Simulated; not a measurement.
**Run report: Al4Cu2N, geometry relaxation (part 1 of 2)**

The run: geometry relaxation of Al4Cu2N (slab, 7 atoms in the cell). Method and program: DFT PBE, scalar-relativistic, plane waves, PAW, PAW set soft_1, no spin polarisation.

The structure derives from a Materials Project entry. The input holds or restrains some coordinates. Forces given for the steps count only the free coordinates.

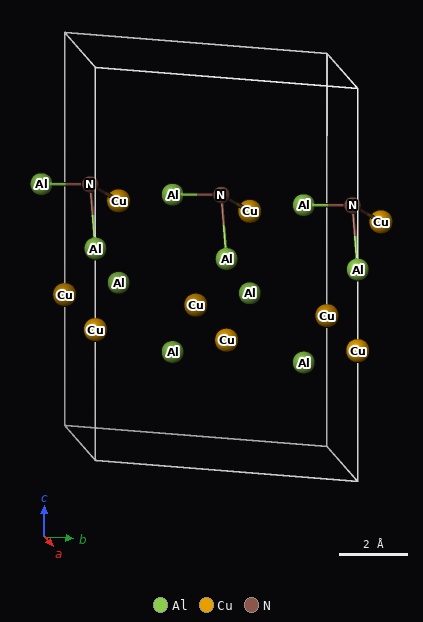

*The input geometry (ball-and-stick view of the 1 × 2 repeat of the cell, with the vacuum cut short, seen slightly off an axis). An atom can appear more than once, as a periodic image.*

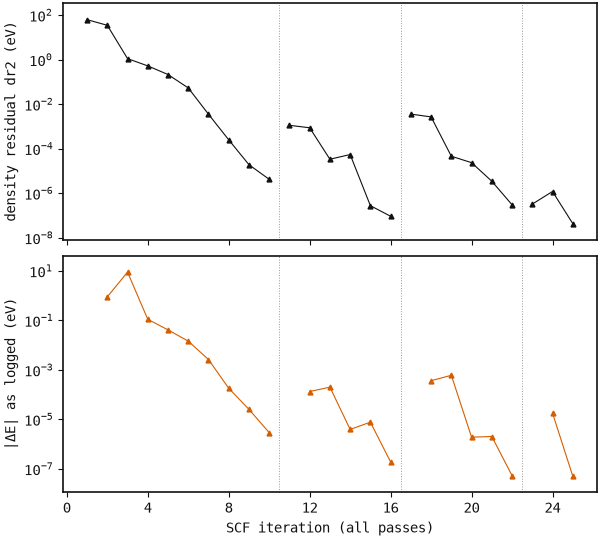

*Convergence of the self-consistent field: density residual dr2 and size of the energy change against the SCF iteration. The dotted lines part the SCF passes of the relaxation: geometry steps, rejected trials and re-solves on a re-selected basis.*

The passes take 10, 6, 6 and 3 iterations.

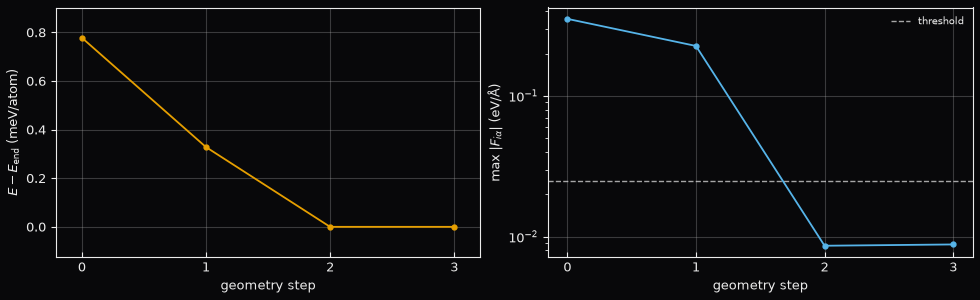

*Progress of the restrained relaxation, step by step (the first geometry is step 0 here and step 1 in the log).*

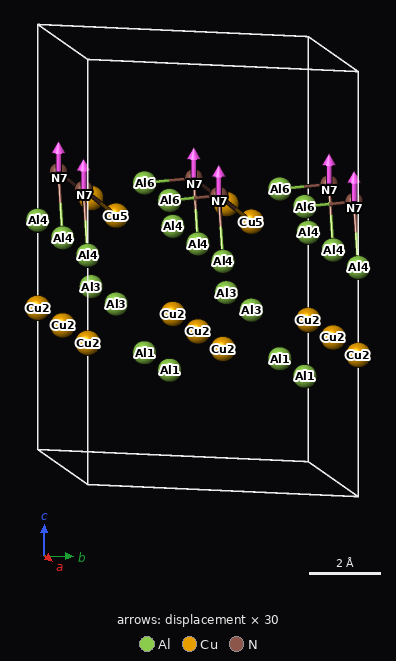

*The starting structure with the displacements as pink arrows, magnified 30 times (ball-and-stick view of the 2 × 2 repeat of the cell, with the vacuum cut short, seen slightly off an axis).*

The atom that moves furthest is N7 (0.031 Å). Al and Cu stay in place. The cell doesn't change. Among the contacts that change: Al4–N7 1.923 → 1.952 Å, Cu5–N7 2.033 → 2.047 Å, Al6–N7 1.824 → 1.829 Å. Over 3 geometry steps the energy falls by 0.8 meV per atom. The largest force component goes from 0.35 to 0.0088 eV/Å. (Atoms are counted from 1 in the order of the input.)

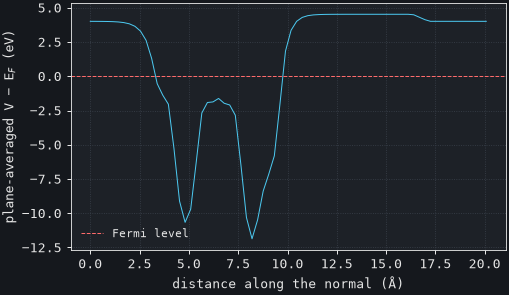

*Plane average of the electrostatic potential energy of an electron across the cell, from the Fermi level.*

The vacuum level lies 4.52 eV above the Fermi level on the upper side and 4.01 eV on the lower.

These pictures come from the run below.

### Input file
```yaml
crystal:
  lattice:
    - [4.0889418896, 0.0, 0.0]
    - [2.0442840441, 3.5412354515, 0.0]
    - [0.0, 0.0, 20.361007879]
  atoms:
    - { symbol: Al, position: [0.6667174558, 0.6667174558, 0.1964539292] }
    - { symbol: Cu, position: [6.09469e-05, 6.09469e-05, 0.2374472085] }
    - { symbol: Al, position: [0.3334044381, 0.3334044381, 0.2784404877] }
    - { symbol: Al, position: [5.4223e-05, 5.4223e-05, 0.3605162426] }
    - { symbol: Cu, position: [0.3333908411, 0.3333908411, 0.4027831417] }
    - { symbol: Al, position: [0.6667259102, 0.6667259102, 0.4351949536] }
    - { symbol: "N", position: [0.8333925769, 1.0000592436, 0.4488556173] }
basis:
  ecutwfc: 420
kpoints:
  mp_grid: { grid: [9, 9, 1] }
hamiltonian:
  xc: pbe
  pseudopotentials: { kind: paw, paw: { folder: soft_1 } }
scf:
  occupations: { method: gaussian, width: 0.1 }
output:
  forces: true
  eigenvalues: true
relax:
  adjacent_minimum: "off"
  f_tol: 0.025
  max_steps: 16
  constraints: [{ sites: [0, 1, 2, 3, 4, 5] }, { sites: [6], fix: xy }]
efield:
  axis: 3
  dipole_correction: true
  ramp_width: 0.04
```

Run as:
```bash
dft run input.yaml --threads 1 --pin off --max-ram 3072MiB --backend cpu --events-out ev --progress --plain --runs-dir out
```

### What the program printed
```
Engine: dft, aarch64-unknown-linux-gnu
Pseudopotentials: kind: paw
Pseudopotential: Al, paw, valence charge 3, recommended cutoff 420 eV (normal), [file]
Pseudopotential: Cu, paw, valence charge 19, recommended cutoff 420 eV (normal), [file]
Pseudopotential: N, paw, valence charge 5, recommended cutoff 420 eV (normal), [file]
Functional definition: PBE
  parameter kappa = 0.804
  parameter beta = 0.06672455060314922
  exchange = pbe_x(kappa = kappa, mu = beta*pi^2/3)
  correlation = pbe_c(beta = beta)
Crystal: 7 atoms, lattice volume = 294.825 Å³
Basis set: ecut = 420 eV, 5757 PW (Γ), exchange–correlation on 60×60×288 points (8 copies of the dense FFT grid, shifted against one another)
Bands: 35, of which v1, the nominal top of the filled ones, is band 28 counted from 1 (27 counted from 0)
Symmetry: 1 space group operations
Space group: P1 (ITA 1), of the structure as read, at distance tolerance 6.7e-5 Å
k-points: 41 of 81 (time reversal used)
Non-local potential: Al, projectors of the file, l = 0: 2, l = 1: 2, l = 2: 1
Non-local potential: Cu, projectors of the file, l = 0: 3, l = 1: 2, l = 2: 3, l = 3: 1
Non-local potential: N, projectors of the file, l = 0: 2, l = 1: 2, l = 2: 1
PAW form: soft (Blöchl's): semilocal exchange-correlation on the pseudo side does not see the compensation charge
PAW one-centre angular grid: Al, 110 points (default); XC on 64 Gauss nodes
PAW one-centre angular grid: Cu, 590 points (default); XC on 64 Gauss nodes
PAW one-centre angular grid: N, 110 points (default); XC on 64 Gauss nodes
Initial density: superposition of atomic densities (neutral atoms: chi_scale 0, normalization atom)
Initial wavefunctions: pseudopotential atomic-orbital guess
Functional: x = pbe(κ = 0.804, μ = 0.2195149727645171), c = pbe(β = 0.06672455060314922)
SCF iter   1: F=—  HF=-15790.482346 eV  |F-HF|=—  |Δ(HF+E_count)|=         —  Δρ=1.59e-1  dr2=6.19e1  ethr=3.10e-3  p=0.000 e·Å  D=3.61e-6 V/Å  ΔV_dip=-0.00 eV  dr2_dipole=1.38e0  V_vac-E_F(+/−)=6.06/6.06 eV  ⟨swp⟩=10.3  Hψ=8221  notcnv=0
efield: sawtooth ramp at fractional position 0.8027 (placed from the atoms, in the widest stretch of the axis that holds none; the zero of the levels goes with the place), width 0.0400; the density the first Hamiltonian is built on has a dipole p = 0.000 e·Å; the dipole correction subtracts the counter field D = 3.61e-6 V/Å, which shifts the + side's vacuum level by -0.00 eV against the − side's; the planar-averaged density in the ramp window peaks in size at 6.9e-6 e/Å³
preconditioner: auto → LDOS  [metal: Δε(μ)=0.007 eV  Ē_g=6.955 eV  σ=0.100 eV  W_gap=0.04  n_scr=54 (ndim 8)  ℏωp=13.5 eV  f_vac=0.566  D(μ)=3.06/eV (n_scr^D=8)  β→1.0]
SCF iter   2: F=—  HF=-15791.369233 eV  |F-HF|=—  |Δ(HF+E_count)|=   8.87e-1  Δρ=1.40e-1  dr2=3.45e1  ethr=3.10e-3  p=0.036 e·Å  D=2.19e-2 V/Å  ΔV_dip=-0.45 eV  dr2_dipole=4.71e-1  V_vac-E_F(+/−)=2.60/3.04 eV  ⟨swp⟩=4.6  Hψ=5137  notcnv=0  defer=74
SCF iter   3: F=—  HF=-15782.485743 eV  |F-HF|=—  |Δ(HF+E_count)|=    8.88e0  Δρ=2.45e-2  dr2=1.10e0  ethr=3.10e-3  p=0.012 e·Å  D=7.56e-3 V/Å  ΔV_dip=-0.15 eV  dr2_dipole=1.00e-1  V_vac-E_F(+/−)=4.23/4.38 eV  ⟨swp⟩=4.0  Hψ=4056  notcnv=0  defer=88
SCF iter   4: F=—  HF=-15782.595320 eV  |F-HF|=—  |Δ(HF+E_count)|=   1.10e-1  Δρ=1.65e-2  dr2=5.18e-1  ethr=1.99e-3  p=-0.007 e·Å  D=-4.47e-3 V/Å  ΔV_dip=0.09 eV  dr2_dipole=1.09e-2  V_vac-E_F(+/−)=4.45/4.36 eV  ⟨swp⟩=2.0  Hψ=2903  notcnv=0  defer=94
SCF iter   5: F=—  HF=-15782.554331 eV  |F-HF|=—  |Δ(HF+E_count)|=   4.10e-2  Δρ=1.01e-2  dr2=2.12e-1  ethr=9.42e-4  p=-0.018 e·Å  D=-1.10e-2 V/Å  ΔV_dip=0.22 eV  dr2_dipole=1.15e-2  V_vac-E_F(+/−)=4.47/4.25 eV  ⟨swp⟩=2.0  Hψ=2337  notcnv=0  defer=94
SCF iter   6: F=—  HF=-15782.539904 eV  |F-HF|=—  |Δ(HF+E_count)|=   1.44e-2  Δρ=4.80e-3  dr2=5.30e-2  ethr=3.85e-4  p=-0.023 e·Å  D=-1.43e-2 V/Å  ΔV_dip=0.29 eV  dr2_dipole=4.79e-3  V_vac-E_F(+/−)=4.46/4.17 eV  ⟨swp⟩=1.4  Hψ=1759  notcnv=0  defer=94
SCF iter   7: F=—  HF=-15782.537306 eV  |F-HF|=—  |Δ(HF+E_count)|=   2.60e-3  Δρ=1.18e-3  dr2=3.50e-3  ethr=9.63e-5  p=-0.027 e·Å  D=-1.63e-2 V/Å  ΔV_dip=0.33 eV  dr2_dipole=5.48e-4  V_vac-E_F(+/−)=4.42/4.09 eV  ⟨swp⟩=2.8  Hψ=2201  notcnv=0  defer=94
SCF iter   8: F=—  HF=-15782.537485 eV  |F-HF|=—  |Δ(HF+E_count)|=   1.79e-4  Δρ=2.68e-4  dr2=2.47e-4  ethr=6.36e-6  p=-0.030 e·Å  D=-1.84e-2 V/Å  ΔV_dip=0.38 eV  dr2_dipole=1.26e-5  V_vac-E_F(+/−)=4.42/4.04 eV  ⟨swp⟩=2.4  Hψ=2381  notcnv=0  defer=94
SCF iter   9: F=—  HF=-15782.537510 eV  |F-HF|=—  |Δ(HF+E_count)|=   2.52e-5  Δρ=9.38e-5  dr2=1.89e-5  ethr=4.49e-7  p=-0.031 e·Å  D=-1.93e-2 V/Å  ΔV_dip=0.39 eV  dr2_dipole=5.08e-7  V_vac-E_F(+/−)=4.40/4.01 eV  ⟨swp⟩=2.2  Hψ=2231  notcnv=0  defer=94
SCF iter  10: F=-15782.537512 eV  HF=-15782.537513 eV  |F-HF|=1.39e-6  |Δ(HF+E_count)|=   2.88e-6  Δρ=4.47e-5  dr2=4.16e-6  ethr=2.84e-8  p=-0.032 e·Å  D=-1.95e-2 V/Å  ΔV_dip=0.40 eV  dr2_dipole=1.33e-8  V_vac-E_F(+/−)=4.40/4.01 eV  ⟨swp⟩=16.2  Hψ=8052  notcnv=0
SCF 1 converged in 10 iterations: F = -15782.537512 eV  dr2 = 4.16e-6
  greatest PAW one-centre occupation: 0.999 electrons in one spin orbital (limit 2), on the Cu atom at site 4 (counted from 0), in its partial waves of l = 0
relax step   1: F+E_penalty+E_count = -15782.53751176 eV  Δ(F+E_penalty+E_count) = +0.000e0 eV  max|allowed force component| = 3.532e-1 eV/Å  Δτ_max = 0.0000 Å  (10 SCF iters, dr2 threshold 1.56e-5 eV, accepted)
Initial density: handed on by an earlier stage of this run
Initial wavefunctions: those handed on with the density
iter 1 solved again at ethr=1.98e-6 eV; its pass at ethr=3.10e-3 eV (dr2=1.09e-3 eV) is discarded
SCF iter   1: F=—  HF=-15782.540996 eV  |F-HF|=—  |Δ(HF+E_count)|=         —  Δρ=4.73e-4  dr2=1.11e-3  ethr=1.98e-6  p=-0.032 e·Å  D=-1.95e-2 V/Å  ΔV_dip=0.40 eV  dr2_dipole=1.48e-4  V_vac-E_F(+/−)=4.41/4.01 eV  ⟨swp⟩=2.0  Hψ=4145  notcnv=0  defer=27
efield: sawtooth ramp at fractional position 0.8027 (handed on by an earlier solve), width 0.0400; the density the first Hamiltonian is built on has a dipole p = -0.032 e·Å; the dipole correction subtracts the counter field D = -1.95e-2 V/Å, which shifts the + side's vacuum level by +0.40 eV against the − side's; the planar-averaged density in the ramp window peaks in size at 7.1e-6 e/Å³
preconditioner: auto → LDOS  [metal: Δε(μ)=0.017 eV  Ē_g=7.187 eV  σ=0.100 eV  W_gap=0.10  n_scr=54 (ndim 8)  ℏωp=13.5 eV  f_vac=0.584  D(μ)=2.54/eV (n_scr^D=8)  β→1.0]
SCF iter   2: F=—  HF=-15782.540864 eV  |F-HF|=—  |Δ(HF+E_count)|=   1.32e-4  Δρ=4.18e-4  dr2=8.61e-4  ethr=1.98e-6  p=-0.037 e·Å  D=-2.28e-2 V/Å  ΔV_dip=0.46 eV  dr2_dipole=3.53e-6  V_vac-E_F(+/−)=4.47/4.01 eV  ⟨swp⟩=2.1  Hψ=2150  notcnv=0  defer=27
SCF iter   3: F=—  HF=-15782.540665 eV  |F-HF|=—  |Δ(HF+E_count)|=   1.99e-4  Δρ=1.11e-4  dr2=3.32e-5  ethr=1.57e-6  p=-0.035 e·Å  D=-2.14e-2 V/Å  ΔV_dip=0.44 eV  dr2_dipole=4.33e-6  V_vac-E_F(+/−)=4.44/4.01 eV  ⟨swp⟩=2.0  Hψ=2141  notcnv=0  defer=27
SCF iter   4: F=—  HF=-15782.540669 eV  |F-HF|=—  |Δ(HF+E_count)|=   3.89e-6  Δρ=1.76e-4  dr2=5.40e-5  ethr=1.42e-8  p=-0.035 e·Å  D=-2.16e-2 V/Å  ΔV_dip=0.44 eV  dr2_dipole=1.34e-7  V_vac-E_F(+/−)=4.45/4.01 eV  ⟨swp⟩=11.3  Hψ=7282  notcnv=0
iter 5 did not close the SCF: its close was put off until two iterations running show no level that it waits for move by more than its bar (scf_convergence_deferred on its scf_iter line)
SCF iter   5: F=-15782.540661 eV  HF=-15782.540661 eV  |F-HF|=1.00e-7  |Δ(HF+E_count)|=   7.63e-6  Δρ=9.29e-6  dr2=2.73e-7  ethr=1.42e-8  p=-0.035 e·Å  D=-2.16e-2 V/Å  ΔV_dip=0.44 eV  dr2_dipole=1.19e-8  V_vac-E_F(+/−)=4.45/4.01 eV  ⟨swp⟩=6.9  Hψ=6491  notcnv=0
SCF iter   6: F=-15782.540661 eV  HF=-15782.540661 eV  |F-HF|=3.24e-8  |Δ(HF+E_count)|=   1.88e-7  Δρ=7.18e-6  dr2=9.11e-8  ethr=4.96e-10  p=-0.035 e·Å  D=-2.16e-2 V/Å  ΔV_dip=0.44 eV  dr2_dipole=2.63e-9  V_vac-E_F(+/−)=4.45/4.01 eV  ⟨swp⟩=4.1  Hψ=4684  notcnv=0
SCF 2 converged in 6 iterations: F = -15782.540661 eV  dr2 = 9.11e-8
relax step   2: F+E_penalty+E_count = -15782.54066115 eV  Δ(F+E_penalty+E_count) = -3.149e-3 eV  max|allowed force component| = 2.267e-1 eV/Å  Δτ_max = 0.0109 Å  (6 SCF iters, dr2 threshold 7.80e-6 eV, accepted)
```

Cost: the PBE relaxation behind this (7 atoms in its input) needed 2.3 min of wall time on one thread of Arm Neoverse V2, with a peak memory of 0.65 GiB. The host was shared, and the program was a development build.
